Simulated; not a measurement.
LaCl: single-point calculation

The run: single-point calculation of LaCl (R-3m, 4 atoms in the cell). Method and program: DFT PBEsol, scalar-relativistic, plane waves, PAW, no spin polarisation.

The structure derives from an entry of the Crystallography Open Database.

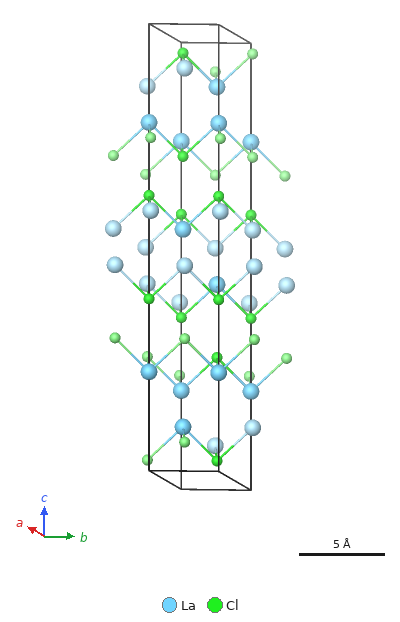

The structure as given in the input (ball-and-stick view of the cell 3 times as large as that of the calculation, set on its symmetry axes, seen at an oblique angle; neighbours outside the cell are drawn fainter).

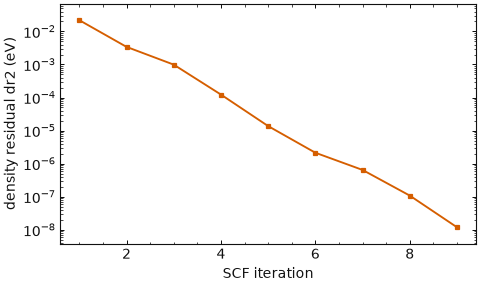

Convergence of the self-consistent field: density residual dr2 against the SCF iteration. The residual falls at every step.

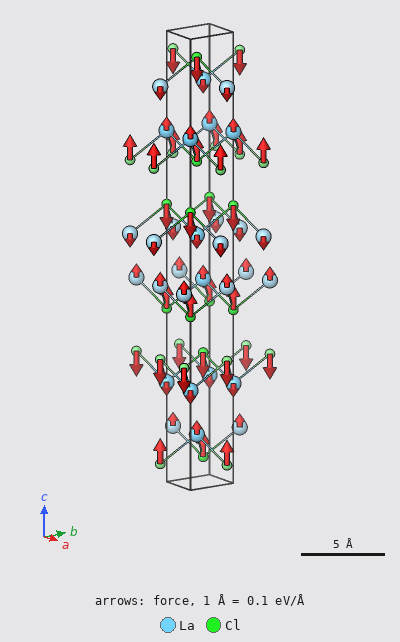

Forces on the atoms as red arrows (ball-and-stick view of the cell 3 times as large as that of the calculation, set on its symmetry axes, seen slightly off an axis; neighbours outside the cell are drawn fainter). The largest act on Cl3, Cl4 (0.16 eV/Å); La1, La2 (0.09 eV/Å). Atoms are counted from 1 in the order of the input and aren't labelled in the picture. The geometry is not a stationary point of this energy.

These pictures come from the run below.

**The input**
```yaml
crystal:
  lattice:
    - [2.0513008434, 1.1843190942, 9.1986697255]
    - [-2.0513008434, 1.1843190942, 9.1986697255]
    - [0.0, -2.3686381883, 9.1986697255]
  atoms:
    - { symbol: La, position: [0.22101, 0.22101, 0.22101] }
    - { symbol: La, position: [0.77899, 0.77899, 0.77899] }
    - { symbol: Cl, position: [0.3843, 0.3843, 0.3843] }
    - { symbol: Cl, position: [0.6157, 0.6157, 0.6157] }
basis:
  ecutwfc: 420
  ecutrho_ratio: 4
kpoints:
  mp_grid: { grid: [10, 10, 10] }
hamiltonian:
  xc: pbesol
scf:
  occupations: { method: gaussian, width: 0.05 }
output:
  forces: true
  stress: true
  eigenvalues: true
```

Command:
```bash
dft run input.yaml --threads 4 --pin off --max-ram 9216MiB --backend cpu --events-out ev --progress --plain --runs-dir out
```

**The program's output**
```
basis.fft_grid_basis auto: the FFT boxes are laid along the combinations [[1, 0, -1], [0, 1, -1], [0, 0, 1]] of the cell's own vectors, 4.103, 4.103 and 9.499 Å long. The dense box has 30×30×64 points. Along the cell's own vectors, as sized, it would have 64×64×64, 4.55 times as many. Of the 12 symmetry operations that the crystal satisfies within crystal.symmetry.tolerance (time reversal apart; of a slab, those that keep its plane) the dense box along the cell's own vectors carries 12, and the one as laid loses 8 of those. basis.fft_grid_basis: typed keeps the cell's own vectors: state it where this run's energies or levels are differenced outside the engine with another run's, or held beside a run that keeps those vectors.
Engine: dft, x86_64-unknown-linux-gnu
Pseudopotentials: kind: paw
Pseudopotential: La, paw, valence charge 11, recommended cutoff 420 eV (normal), La.paw
Pseudopotential: Cl, paw, valence charge 7, recommended cutoff 420 eV (normal), Cl.paw
Functional definition: PBEsol
  exchange = pbesol_x
  correlation = pbesol_c
Crystal: 4 atoms, lattice volume = 134.083 Å³
Basis set: ecut = 420 eV, 2599 PW (Γ), FFT grids on a1−a3, a2−a3, a3, exchange–correlation on 60×60×128 points (8 copies of the dense FFT grid, shifted against one another)
Bands: 22, of which v1, the nominal top of the filled ones, is band 18 counted from 1 (17 counted from 0)
Symmetry: 12 space group operations
Space group: R-3m (ITA 166), of the structure as read, at distance tolerance 5.1e-5 Å
k-points: 116 of 1000
Non-local potential: La, projectors of the file, l = 0: 3, l = 1: 2, l = 2: 2, l = 3: 3
Non-local potential: Cl, projectors of the file, l = 0: 2, l = 1: 2, l = 2: 2
PAW form: soft (Blöchl's): semilocal exchange-correlation on the pseudo side does not see the compensation charge
PAW frozen core: La, regenerated for the run's functional, and the local potential with it (the file was generated under x = pbe(κ = 0.804, μ = 0.2195149727645171), c = pbe(β = 0.06672455060314922))
PAW frozen core: Cl, regenerated for the run's functional, and the local potential with it (the file was generated under x = pbe(κ = 0.804, μ = 0.2195149727645171), c = pbe(β = 0.06672455060314922))
PAW one-centre angular grid: La, 590 points (default); XC on 64 Gauss nodes
PAW one-centre angular grid: Cl, 110 points (default); XC on 64 Gauss nodes
Initial density: superposition of atomic densities (neutral atoms: chi_scale 0, normalization atom), corrected by the library's trained network
Initial wavefunctions: pseudopotential atomic-orbital guess
Functional: x = pbesol(κ = 0.804, μ = 0.12345679012345678), c = pbesol(β = 0.046)
SCF iter   1: F=—  HF=-14449.710091 eV  |F-HF|=—  |Δ(HF+E_count)|=         —  Δρ=5.36e-3  dr2=2.19e-2  ethr=1.77e-3  ⟨swp⟩=6.5  Hψ=12828  notcnv=0
preconditioner: auto → LDOS  [metal: Δε(μ)=0.006 eV  Ē_g=11.197 eV  σ=0.050 eV  W_gap=0.07  n_scr=30 (ndim 8)  ℏωp=18.1 eV  f_vac=0.034  D(μ)=12.75/eV (n_scr^D=168)  β→1.0]
SCF iter   2: F=—  HF=-14449.710573 eV  |F-HF|=—  |Δ(HF+E_count)|=   4.82e-4  Δρ=1.52e-3  dr2=3.41e-3  ethr=6.10e-5  ⟨swp⟩=3.0  Hψ=5976  notcnv=0
SCF iter   3: F=—  HF=-14449.710295 eV  |F-HF|=—  |Δ(HF+E_count)|=   2.78e-4  Δρ=7.40e-4  dr2=9.90e-4  ethr=9.48e-6  ⟨swp⟩=3.0  Hψ=5044  notcnv=0  defer=3
SCF iter   4: F=—  HF=-14449.710097 eV  |F-HF|=—  |Δ(HF+E_count)|=   1.98e-4  Δρ=3.15e-4  dr2=1.23e-4  ethr=2.75e-6  ⟨swp⟩=2.2  Hψ=4217  notcnv=0
SCF iter   5: F=—  HF=-14449.710083 eV  |F-HF|=—  |Δ(HF+E_count)|=   1.38e-5  Δρ=1.04e-4  dr2=1.37e-5  ethr=3.41e-7  ⟨swp⟩=2.8  Hψ=4797  notcnv=0
SCF iter   6: F=—  HF=-14449.710075 eV  |F-HF|=—  |Δ(HF+E_count)|=   8.34e-6  Δρ=2.85e-5  dr2=2.14e-6  ethr=3.79e-8  ⟨swp⟩=2.1  Hψ=4285  notcnv=0
SCF iter   7: F=—  HF=-14449.710074 eV  |F-HF|=—  |Δ(HF+E_count)|=   8.23e-8  Δρ=1.11e-5  dr2=6.45e-7  ethr=5.95e-9  ⟨swp⟩=2.4  Hψ=3532  notcnv=0
SCF iter   8: F=—  HF=-14449.710074 eV  |F-HF|=—  |Δ(HF+E_count)|=   9.28e-8  Δρ=5.59e-6  dr2=1.08e-7  ethr=1.79e-9  ⟨swp⟩=2.5  Hψ=4369  notcnv=0
SCF iter   9: F=-14449.710074 eV  HF=-14449.710074 eV  |F-HF|=5.95e-9  |Δ(HF+E_count)|=   1.81e-8  Δρ=2.77e-6  dr2=1.19e-8  ethr=2.78e-10  ⟨swp⟩=9.8  Hψ=12476  notcnv=0
SCF 1 converged in 9 iterations: F = -14449.710074 eV  dr2 = 1.19e-8
  greatest PAW one-centre occupation: 0.973 electrons in one spin orbital (limit 2), on the La atom at site 1 (counted from 0), in its partial waves of l = 0
SCF converged after 9 iterations
Free energy (F): -14449.710074 eV
Harris-Foulkes:  -14449.710074 eV  (|F-HF|=5.95e-9)
Internal energy: -14449.693795 eV  (E = F + TS)
E sigma→0 (E₀):  -14449.701934 eV
Entropy (-TS):   -0.016280 eV (-4.070 meV/atom)
Fermi energy:    7.694935 eV
--- Per-component energies (eV) ---
  E_band       = -185.511944
  E_kinetic    = 702.716824
  E_local      = -1354.981866  (includes V_loc(G=0)·N_el)
  E_nonlocal   = 252.690720
  E_hartree    = 436.629675
  E_xc         = -486.071549
  E_vxc        = -533.777684  (∫ρ·V_xc dr)
  E_paw        = -11941.549952  (= ΣΔE_a)
  E_vpaw       = -125.418600  (= ΣTr[D̂ρ^β])
  E_aug_tail   = 0.000186  (compensation charges beyond the density's cutoff)
  E_ewald      = -2059.623715
  E_core_change = 0.495883  (= ΣΔE_core)
  E_smearing   = -0.016280  (= −TS)
  E_closure    = 0.000000  (closes the sum)
  Σ components = -14449.710074   (vs F -14449.710074, Δ=0.00e0)
--- Forces (eV/Å), atoms counted from 1 ---
  atom   1  La     0.00000000    -0.00000000    -0.08720496
  atom   2  La     0.00000000     0.00000000     0.08720496
  atom   3  Cl     0.00000000     0.00000000     0.15948425
  atom   4  Cl     0.00000000    -0.00000000    -0.15948425
  max |Σ_I F_I| component: 2.78e-17 eV/Å
--- Stress (GPa, compression-positive) ---
       -1.922005       0.000000       0.000000
        0.000000      -1.922005       0.000000
        0.000000       0.000000      -1.081742
  P = ⅓ Tr σ = -1.6419 GPa (-16.419 kbar)
--- Band table (eV; the first three rows and the last of 116) ---
  k-point 0: bands = ["-25.5418", "-25.4694", "-10.1119", "-9.7613", "-8.9943", "-8.9943", "-8.9032", "-8.9032", "-8.2630", "-7.8722", "1.9894", "2.8472", "2.8472", "2.9501", "3.0231", "3.0231", "6.3491", "7.2893", "8.8013", "8.8013", "8.8058", "8.9078"]
  k-point 1: bands = ["-25.5356", "-25.4664", "-10.0801", "-9.7882", "-9.0445", "-9.0105", "-8.9915", "-8.9122", "-8.1882", "-7.8905", "2.0443", "2.7794", "2.8378", "2.9305", "2.9930", "3.0294", "6.5251", "7.2846", "8.3911", "8.7975", "8.9097", "8.9252"]
  k-point 2: bands = ["-25.5190", "-25.4587", "-10.0045", "-9.8620", "-9.2831", "-9.0513", "-9.0032", "-8.9367", "-8.0884", "-7.9420", "2.1245", "2.6352", "2.7913", "2.8161", "3.0360", "3.0639", "6.8763", "7.2993", "7.9423", "8.8063", "8.8221", "8.9398"]
  k-point 115: bands = ["-25.5417", "-25.4695", "-10.0345", "-9.8678", "-8.9941", "-8.9941", "-8.9034", "-8.9034", "-8.1262", "-7.9799", "2.0482", "2.8348", "2.8762", "2.8762", "2.9927", "2.9927", "6.6570", "7.1664", "8.7779", "8.7779", "8.8113", "8.9139"]
```

**Summary**

```tsv
quantity	value
outcome	converged
space group (tolerance 0.01 Å)	R-3m (166)
electrons treated	36
free energy	−14449.7101 eV
Fermi energy	7.695 eV
gap on the k-point mesh	none (metallic)
pressure	−1.64 GPa
largest force (length of the vector)	0.159 eV/Å
hardware	4 threads of Intel Xeon @ 2.50GHz (Skylake/Cascade Lake), 189 GiB of memory available, shared host
wall time	20 s (CPU time 51 s)
peak memory	0.63 GiB
```
